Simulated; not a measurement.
# Direct or indirect: As2Pt (Pa-3)

Space group Pa-3 (No. 205). a = 5.966 Å, b = 5.966 Å, c = 5.966 Å, α = 90.00°, β = 90.00°, γ = 90.00°
```csv
atom,site,symmetry,x,y,z
Pt,4a,.-3.,0.0000,0.5000,0.5000
As,8c,.3.,0.3830,0.1170,0.8830
```

Method: PBE, independent particles, without spin-orbit coupling, line width 0.1 eV (Gaussian). The band structure gives a fundamental gap of 0.31 eV. The spectrum of vertical transitions near the edge:

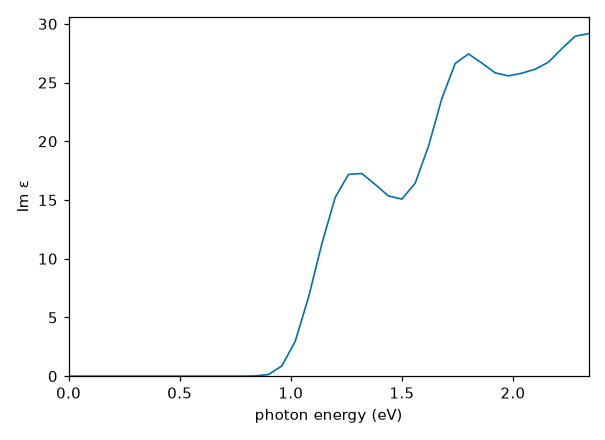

Is the gap direct or indirect, and about where do vertical transitions set in?

Indirect, by the band path, whose least direct gap is 1.05 eV. The curves fit this: they stay near zero above 0.31 eV and rise only from about 1.0 eV, though a forbidden direct transition would look alike. Lines are broadened by 0.1 eV, which spreads the edge, and phonons, which would give weak absorption from the fundamental gap up, are left out.

Wall times of the underlying runs (PBE, As2Pt, 12 atoms, k-mesh 4×4×4, cutoff 420 eV), all on 8 threads of Arm Neoverse V1, shared host:

| run | dense mesh | wall time |
| --- | --- | --- |
| SCF and bands | – | 7.8 s |
| SCF and optical response | 4×4×4 | 85 s |

[Logs are printed without paths, hosts, clocks, repeated set-up lines and the standing remarks that a program may print on its own settings, such as how far it seeks lower states.]
